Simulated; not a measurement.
# Single-point calculation, with input and output: CrWN₂ (part 1 of 2)

The run: single-point calculation of CrWN₂ (4 atoms in the cell). Method and program: DFT, LDA, PAW with the program's default frozen-core files, scalar-relativistic, spin-polarised.

The structure derives from a Materials Project entry. It belongs to a series of runs on one base structure; here: field of 3000 T on the spins, PAW files. Figures and captions count atoms from 1; the log counts them from 0 in places.

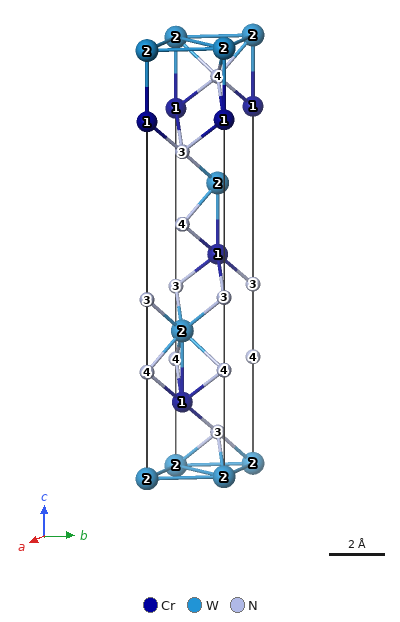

The structure (ball-and-stick view of the cell 3 times as large as that of the calculation, set on its symmetry axes, seen slightly off an axis; atoms are numbered from 1 in the order of the input). An atom can appear more than once, as a periodic image.

### Summary

- outcome: converged
- space group (tolerance 0.01 Å): R3m (160)
- electrons treated: 38
- free energy: −14202.9059 eV
- Fermi energy: 20.217 eV
- net moment of the cell: 2.68 μB
- integrated absolute moment: 2.71 μB
- pressure: −9.88 GPa
- largest force (length of the vector): 0.494 eV/Å
- hardware: 2 threads of Intel Xeon (Granite Rapids), 32 GiB of memory available, shared host
- wall time: 31 s (CPU time 56 s)
- peak memory: 0.63 GiB

### Notes

Spin–orbit coupling is left out, which matters for W.

### Input
```yaml
crystal:
  lattice:
    - [1.4284568561, 0.8247199504, 5.3295469576]
    - [-1.4284568561, 0.8247199504, 5.3295469576]
    - [0.0, -1.6494399008, 5.3295469576]
  atoms:
    - { symbol: Cr, position: [0.167906, 0.167906, 0.167906], spin: 0.2 }
    - { symbol: W, position: [0.001612, 0.001612, 0.001612] }
    - { symbol: "N", position: [0.583049, 0.583049, 0.583049] }
    - { symbol: "N", position: [0.752632, 0.752632, 0.752632] }
magnetization:
  spin_polarized: true
  magnetic_field: 3000
kpoints:
  mp_grid: { grid: [12, 12, 12] }
scf:
  occupations: { method: fermi_dirac, width: 0.03 }
  convergence: { dr2_threshold: 1.0e-10 }
  lower_state_search: "off"
hamiltonian:
  xc: lda
  pseudopotentials: { kind: paw }
output:
  forces: true
  stress: true
  eigenvalues: true
  write_density: true
  write_potential: true
  elf: true
  volumetric_format: npy
```

Launch command:
```bash
dft run input.yaml --threads 2 --pin off --max-ram 6144MiB --backend cpu --events-out ev --progress --plain --runs-dir out
```

### Log
```
basis.fft_grid_basis auto: the FFT boxes are laid along the combinations [[1, -1, 0], [0, 1, 0], [0, -1, 1]] of the cell's own vectors, 2.857, 5.579 and 2.857 Å long. The dense box has 20×40×20 points. Along the cell's own vectors, as sized, it would have 40×40×40, 4.00 times as many. Of the 6 symmetry operations that the crystal satisfies within crystal.symmetry.tolerance (time reversal apart; of a slab, those that keep its plane) the dense box along the cell's own vectors carries 6, and the one as laid loses 4 of those. basis.fft_grid_basis: typed keeps the cell's own vectors: state it where this run's energies or levels are differenced outside the engine with another run's, or held beside a run that keeps those vectors. Those combinations have planes normal to reciprocal vector 3, as the cell's own vectors have. Each planar average written beside output.write_density, output.write_potential has a row for each plane of the box: 20. The volumetric files lie along those combinations, not along the cell's own vectors: a cube or XSF file states them, and fields.json those of NumPy files.
Engine: dft, x86_64-unknown-linux-gnu
Pseudopotentials: kind: paw
Pseudopotential: Cr, paw, valence charge 14, recommended cutoff 420 eV (normal), Cr.paw
Pseudopotential: W, paw, valence charge 14, recommended cutoff 420 eV (normal), W.paw
Pseudopotential: N, paw, valence charge 5, recommended cutoff 420 eV (normal), N.paw
Functional definition: SPW92
  exchange = slater_x
  correlation = pw_c
Crystal: 4 atoms, lattice volume = 37.672 Å³
Basis set: ecut = 420 eV, 749 PW (Γ), FFT grids on a1−a2, a2, −a2+a3
Bands: 24, of which v1, the nominal top of the filled ones, is band 19 counted from 1 (18 counted from 0)
Symmetry: 6 space group operations
Space group: R3m (ITA 160), of the structure as read, at distance tolerance 3.4e-5 Å
Magnetic group: BNS 160.65 (UNI 1295), of the structure as read, at distance tolerance 3.4e-5 Å
k-points: 189 of 1728 (time reversal used)
Non-local potential: Cr, projectors of the file, l = 0: 3, l = 1: 2, l = 2: 3, l = 3: 1
Non-local potential: W, projectors of the file, l = 0: 3, l = 1: 2, l = 2: 2, l = 3: 1
Non-local potential: N, projectors of the file, l = 0: 2, l = 1: 2, l = 2: 1
PAW form: soft (Blöchl's): semilocal exchange-correlation on the pseudo side does not see the compensation charge
PAW frozen core: Cr, regenerated for the run's functional, and the local potential with it (the file was generated under x = pbe(κ = 0.804, μ = 0.2195149727645171), c = pbe(β = 0.06672455060314922))
PAW frozen core: W, regenerated for the run's functional, and the local potential with it (the file was generated under x = pbe(κ = 0.804, μ = 0.2195149727645171), c = pbe(β = 0.06672455060314922))
PAW frozen core: N, regenerated for the run's functional, and the local potential with it (the file was generated under x = pbe(κ = 0.804, μ = 0.2195149727645171), c = pbe(β = 0.06672455060314922))
PAW one-centre angular grid: Cr, 590 points (default); XC on 64 Gauss nodes
PAW one-centre angular grid: W, 590 points (default); XC on 64 Gauss nodes
PAW one-centre angular grid: N, 110 points (default); XC on 64 Gauss nodes
Initial density: superposition of atomic densities (chi_scale 0.1, normalization cell, long waves kept (reshape's long-wave potential 0.35 eV rms))
Starting moments: Σ|m| = 0.2 μB on 1 of 4 sites
Magnetic field: 3000 T along the axis of the moments, on the spin alone (173.6515 meV per μB along it)
Initial wavefunctions: pseudopotential atomic-orbital guess
Functional: x = slater, c = lda
SCF iter   1: F=—  HF=-14207.246800 eV  |F-HF|=—  |Δ(HF+E_count)|=         —  Δρ=1.24e-1 (↑1.24e-1 ↓9.33e-2)  dr2=5.05e1  dr2_m=1.97e-1  M=0.776 μB ∫|m|=0.776 μB  β_m=1.00  ethr=3.10e-3  ⟨swp⟩=5.0  Hψ=33666  notcnv=0
preconditioner: auto → Kerker (q_TF=auto, 2.732 Å⁻¹)  [metal: Δε(μ)=0.010 eV  Ē_g=9.136 eV  σ=0.030 eV  W_gap=0.08  n_scr=16 (ndim 8)  ℏωp=28.4 eV  f_vac=0.000  D(μ)=3.41/eV (n_scr^D=42)]
spin=Collinear: Kerker preconditioning applied to the charge; magnetization (m = ρ↑ − ρ↓) channel mixes plain (no charge-response kernel on spin).
SCF iter   2: F=—  HF=-14203.917229 eV  |F-HF|=—  |Δ(HF+E_count)|=    3.33e0  Δρ=5.21e-2 (↑5.21e-2 ↓5.14e-2)  dr2=5.35e0  dr2_m=3.85e-3  M=0.760 μB ∫|m|=0.760 μB  β_m=1.00  ethr=3.10e-3  ⟨swp⟩=3.0  Hψ=21868  notcnv=0  defer=3
SCF iter   3: F=—  HF=-14203.134699 eV  |F-HF|=—  |Δ(HF+E_count)|=   7.83e-1  Δρ=2.71e-2 (↑2.71e-2 ↓2.70e-2)  dr2=2.70e0  dr2_m=4.84e-2  M=0.964 μB ∫|m|=0.965 μB  β_m=1.00  ethr=3.10e-3  ⟨swp⟩=2.1  Hψ=19689  notcnv=0  defer=40
SCF iter   4: F=—  HF=-14202.822832 eV  |F-HF|=—  |Δ(HF+E_count)|=   3.12e-1  Δρ=1.66e-2 (↑1.66e-2 ↓1.54e-2)  dr2=4.91e-1  dr2_m=1.83e-2  M=1.101 μB ∫|m|=1.102 μB  β_m=1.00  ethr=3.10e-3  ⟨swp⟩=2.7  Hψ=14506  notcnv=0  defer=85
SCF iter   5: F=—  HF=-14202.776504 eV  |F-HF|=—  |Δ(HF+E_count)|=   4.63e-2  Δρ=1.44e-2 (↑8.61e-3 ↓1.44e-2)  dr2=2.15e-1  dr2_m=4.74e-3  M=1.175 μB ∫|m|=1.177 μB  β_m=1.00  ethr=1.29e-3  ⟨swp⟩=2.7  Hψ=16321  notcnv=0  defer=99
SCF iter   6: F=—  HF=-14202.776458 eV  |F-HF|=—  |Δ(HF+E_count)|=   4.58e-5  Δρ=1.60e-2 (↑1.60e-2 ↓7.66e-3)  dr2=5.29e-2  dr2_m=4.56e-2  M=1.378 μB ∫|m|=1.383 μB  β_m=1.00  ethr=5.67e-4  ⟨swp⟩=2.4  Hψ=13465  notcnv=0  defer=109
SCF iter   7: F=—  HF=-14202.781885 eV  |F-HF|=—  |Δ(HF+E_count)|=   5.43e-3  Δρ=9.15e-3 (↑9.15e-3 ↓5.87e-3)  dr2=1.03e-2  dr2_m=1.87e-2  M=1.509 μB ∫|m|=1.517 μB  β_m=1.00  ethr=1.39e-4  ⟨swp⟩=2.1  Hψ=13396  notcnv=0  defer=113
SCF iter   8: F=—  HF=-14202.799985 eV  |F-HF|=—  |Δ(HF+E_count)|=   1.81e-2  Δρ=5.58e-3 (↑5.58e-3 ↓4.54e-3)  dr2=1.17e-3  dr2_m=8.68e-3  M=1.594 μB ∫|m|=1.606 μB  β_m=1.00  ethr=2.71e-5  ⟨swp⟩=2.5  Hψ=17076  notcnv=0  defer=119
SCF iter   9: F=—  HF=-14202.818653 eV  |F-HF|=—  |Δ(HF+E_count)|=   1.87e-2  Δρ=5.61e-3 (↑5.61e-3 ↓3.70e-3)  dr2=2.48e-3  dr2_m=7.38e-3  M=1.671 μB ∫|m|=1.687 μB  β_m=0.30  ethr=3.07e-6  ⟨swp⟩=2.0  Hψ=14992  notcnv=0  defer=119
Mixer restart at iter 9: flushing history
spin-set hold released at iteration 9 (site moments contracting): the magnetisation degrees of freedom join the quasi-Newton model from the next iteration; the mixer history was flushed
SCF iter  10: F=—  HF=-14202.838972 eV  |F-HF|=—  |Δ(HF+E_count)|=   2.03e-2  Δρ=6.30e-3 (↑6.30e-3 ↓5.49e-3)  dr2=5.58e-4  dr2_m=1.19e-2  M=1.716 μB ∫|m|=1.734 μB  β_m=0.41  ethr=3.07e-6  ⟨swp⟩=2.0  Hψ=13854  notcnv=0  defer=121
SCF iter  11: F=—  HF=-14202.874053 eV  |F-HF|=—  |Δ(HF+E_count)|=   3.51e-2  Δρ=1.14e-2 (↑1.14e-2 ↓6.24e-3)  dr2=1.43e-2  dr2_m=2.66e-2  M=1.924 μB ∫|m|=1.950 μB  β_m=0.82  ethr=1.47e-6  ⟨swp⟩=2.9  Hψ=18624  notcnv=0  defer=125
SCF iter  12: F=—  HF=-14202.892626 eV  |F-HF|=—  |Δ(HF+E_count)|=   1.86e-2  Δρ=7.59e-3 (↑3.80e-3 ↓7.59e-3)  dr2=1.32e-2  dr2_m=1.04e-2  M=2.185 μB ∫|m|=2.215 μB  β_m=0.40  ethr=1.47e-6  ⟨swp⟩=3.0  Hψ=20755  notcnv=0  defer=151
SCF iter  13: F=—  HF=-14202.899875 eV  |F-HF|=—  |Δ(HF+E_count)|=   7.25e-3  Δρ=3.37e-3 (↑3.13e-3 ↓3.37e-3)  dr2=5.33e-4  dr2_m=3.57e-3  M=2.374 μB ∫|m|=2.406 μB  β_m=0.93  ethr=1.47e-6  ⟨swp⟩=2.1  Hψ=18305  notcnv=0  defer=164
SCF iter  14: F=—  HF=-14202.905842 eV  |F-HF|=—  |Δ(HF+E_count)|=   5.97e-3  Δρ=1.07e-3 (↑1.07e-3 ↓7.02e-4)  dr2=3.90e-4  dr2_m=1.97e-4  M=2.653 μB ∫|m|=2.686 μB  β_m=0.97  ethr=1.40e-6  ⟨swp⟩=2.5  Hψ=20031  notcnv=0  defer=164
SCF iter  15: F=—  HF=-14202.906009 eV  |F-HF|=—  |Δ(HF+E_count)|=   1.68e-4  Δρ=8.66e-4 (↑8.66e-4 ↓3.73e-4)  dr2=6.74e-4  dr2_m=4.54e-5  M=2.680 μB ∫|m|=2.712 μB  β_m=0.82  ethr=1.03e-6  ⟨swp⟩=2.0  Hψ=17104  notcnv=0  defer=164
SCF iter  16: F=—  HF=-14202.905923 eV  |F-HF|=—  |Δ(HF+E_count)|=   8.65e-5  Δρ=2.07e-4 (↑1.56e-4 ↓2.07e-4)  dr2=6.20e-5  dr2_m=1.28e-6  M=2.674 μB ∫|m|=2.706 μB  β_m=0.75  ethr=1.03e-6  ⟨swp⟩=2.0  Hψ=12984  notcnv=0  defer=164
SCF iter  17: F=—  HF=-14202.905918 eV  |F-HF|=—  |Δ(HF+E_count)|=   5.16e-6  Δρ=1.01e-4 (↑1.01e-4 ↓7.64e-5)  dr2=6.83e-6  dr2_m=2.16e-6  M=2.682 μB ∫|m|=2.714 μB  β_m=0.75  ethr=1.63e-7  ⟨swp⟩=1.8  Hψ=10658  notcnv=0  defer=164
SCF iter  18: F=—  HF=-14202.905921 eV  |F-HF|=—  |Δ(HF+E_count)|=   3.03e-6  Δρ=4.92e-5 (↑4.92e-5 ↓1.94e-5)  dr2=6.44e-7  dr2_m=3.38e-7  M=2.677 μB ∫|m|=2.710 μB  β_m=0.86  ethr=1.80e-8  ⟨swp⟩=2.0  Hψ=13302  notcnv=0  defer=164
SCF iter  19: F=—  HF=-14202.905918 eV  |F-HF|=—  |Δ(HF+E_count)|=   2.95e-6  Δρ=2.64e-5 (↑2.64e-5 ↓1.45e-5)  dr2=1.83e-7  dr2_m=1.35e-7  M=2.679 μB ∫|m|=2.711 μB  β_m=0.84  ethr=1.70e-9  ⟨swp⟩=2.1  Hψ=14596  notcnv=0  defer=171
SCF iter  20: F=—  HF=-14202.905918 eV  |F-HF|=—  |Δ(HF+E_count)|=   6.09e-8  Δρ=3.33e-6 (↑3.33e-6 ↓2.37e-6)  dr2=1.18e-8  dr2_m=4.86e-10  M=2.678 μB ∫|m|=2.711 μB  β_m=0.80  ethr=4.80e-10  ⟨swp⟩=2.0  Hψ=13790  notcnv=0  defer=171
SCF iter  21: F=—  HF=-14202.905918 eV  |F-HF|=—  |Δ(HF+E_count)|=   2.12e-9  Δρ=1.93e-6 (↑1.93e-6 ↓1.02e-6)  dr2=3.89e-9  dr2_m=4.52e-10  M=2.678 μB ∫|m|=2.711 μB  β_m=0.78  ethr=3.10e-11  ⟨swp⟩=2.0  Hψ=12673  notcnv=0  defer=171
SCF iter  22: F=—  HF=-14202.905918 eV  |F-HF|=—  |Δ(HF+E_count)|=  6.58e-10  Δρ=3.52e-7 (↑2.93e-7 ↓3.52e-7)  dr2=2.58e-10  dr2_m=6.47e-12  M=2.678 μB ∫|m|=2.711 μB  β_m=0.86  ethr=1.02e-11  ⟨swp⟩=2.0  Hψ=11476  notcnv=0  defer=171
SCF iter  23: F=—  HF=-14202.905918 eV  |F-HF|=—  |Δ(HF+E_count)|=  5.46e-11  Δρ=4.21e-7 (↑4.21e-7 ↓1.19e-7)  dr2=1.48e-10  dr2_m=1.76e-11  M=2.678 μB ∫|m|=2.711 μB  β_m=0.84  ethr=1.00e-12  ⟨swp⟩=8.2  Hψ=42242  notcnv=0
SCF iter  24: F=-14202.905918 eV  HF=-14202.905918 eV  |F-HF|=5.46e-12  |Δ(HF+E_count)|=  2.00e-11  Δρ=7.06e-8 (↑7.06e-8 ↓5.63e-8)  dr2=4.52e-12  dr2_m=3.47e-13  M=2.678 μB ∫|m|=2.711 μB  ethr=1.00e-12  ⟨swp⟩=5.7  Hψ=36322  notcnv=0
SCF 1 converged in 24 iterations: F = -14202.905918 eV  dr2 = 4.52e-12
  greatest PAW one-centre occupation: 1.000 electrons in one spin orbital (limit 2), on the Cr atom at site 0 (counted from 0), in its partial waves of l = 0
```

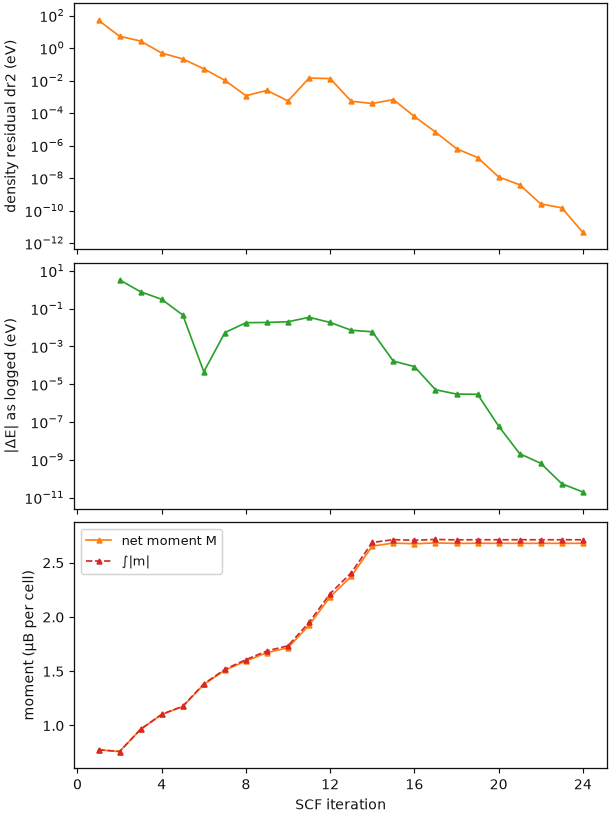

Convergence of the self-consistent field: density residual dr2, size of the energy change and magnetic moment against the SCF iteration. The residual falls unevenly and jumps up by a factor of two or more 2 times on the way down. The net moment goes from 0.8 to 2.7 μB per cell.
